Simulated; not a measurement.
## Zr (P6_3/mmc, 2 atoms in the cell): free strain along c against strain, fitted and tested on a withheld row

System: Zr (P6_3/mmc, 2 atoms in the cell), 2 Zr in the cell. From the study “Zr (P6_3/mmc, 2 atoms in the cell) under biaxial strain in the (0001) plane, that of a and b”.

Method: DFT LDA, scalar-relativistic, plane waves, PAW; PAW set soft_1. Settings shared by all rows: cutoff 420 eV, 15×15×8 k-mesh. The PAW files were made for PBE; the program adapts parts of them to the functional of the run, but their partial waves stay those of PBE, an approximation that was not tested in this session. Only the zone centre was solved, so an instability at another wavevector cannot show here.

Stress is positive in compression; energies are extrapolated to zero smearing, and E0 is that at rest; the edges not held and the atoms are relaxed in each cell; all runs use 15×15×8 k points and Methfessel-Paxton smearing of 0.2 eV.

The table, with one value held back:

```csv
strain (%),free strain along c (%)
-4,4.540
-3,3.119
-2,1.973
-1,?
0,0.000
1,-0.874
2,-1.693
3,-2.481
4,-3.299
```

**Question.** Fit the rows given and predict the free strain along c at strain = -1 %.

**Law.** A free edge answers a strain in proportion at first, so a cubic holds the ratio and its change. In symbols, y = c0 + c1 x + c2 x² + c3 x³, both in %, with free strain along c in %.

**Fit.** Least squares on 8 rows gives c0 = -0.017334, c1 = -0.88719, c2 = 0.039264 and c3 = -0.0057143.

```csv
strain (%),computed,fit,computed − fit
-4,4.540,4.5254,0.0146
-3,3.119,3.1519,-0.0329
-2,1.973,1.9598,0.0132
0,0.000,-0.0173,0.0173
1,-0.874,-0.8710,-0.0030
2,-1.693,-1.6804,-0.0126
3,-2.481,-2.4798,-0.0012
4,-3.299,-3.3036,0.0046
```

At zero strain the ratio is −c1 = 0.887, the biaxial relaxation ratio of this plane.

**Prediction.** At strain = -1 % the law predicts 0.9148 %. The computed value is 0.950 %, 0.0352 above the prediction (3.8 % of it). The row lies between fitted rows, so this is an interpolation. The miss is 2.2 times the rms residual of the fit, 0.0157.

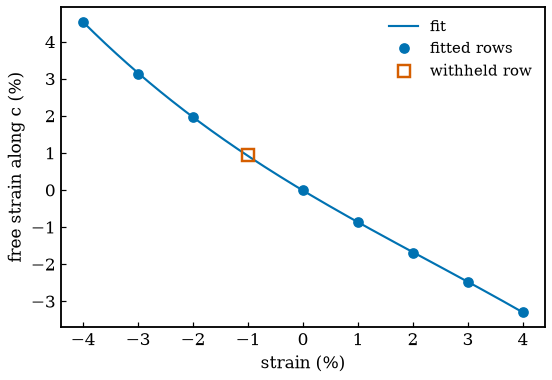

The rows, the fitted law and the withheld row.

Measured cost of this study's runs, whether or not they are used above (LDA, Zr, 2 atoms, k-mesh 15×15×8, cutoff 420 eV), all on 4 threads of Arm Neoverse V1, shared host:

| run | runs | wall time |
| --- | --- | --- |
| cell relaxation | 10 | 5.5 to 9.5 s each |
| DFPT phonons | 9 | 18 to 20 s each |

[Logs are printed without paths, hosts, clocks, repeated set-up lines and the standing remarks that a program may print on its own settings, such as how far it seeks lower states.]

[Hosts, paths, dates, database ids (printed as entryN), source tags and the programs' standing remarks are cut or masked in the printed files.]
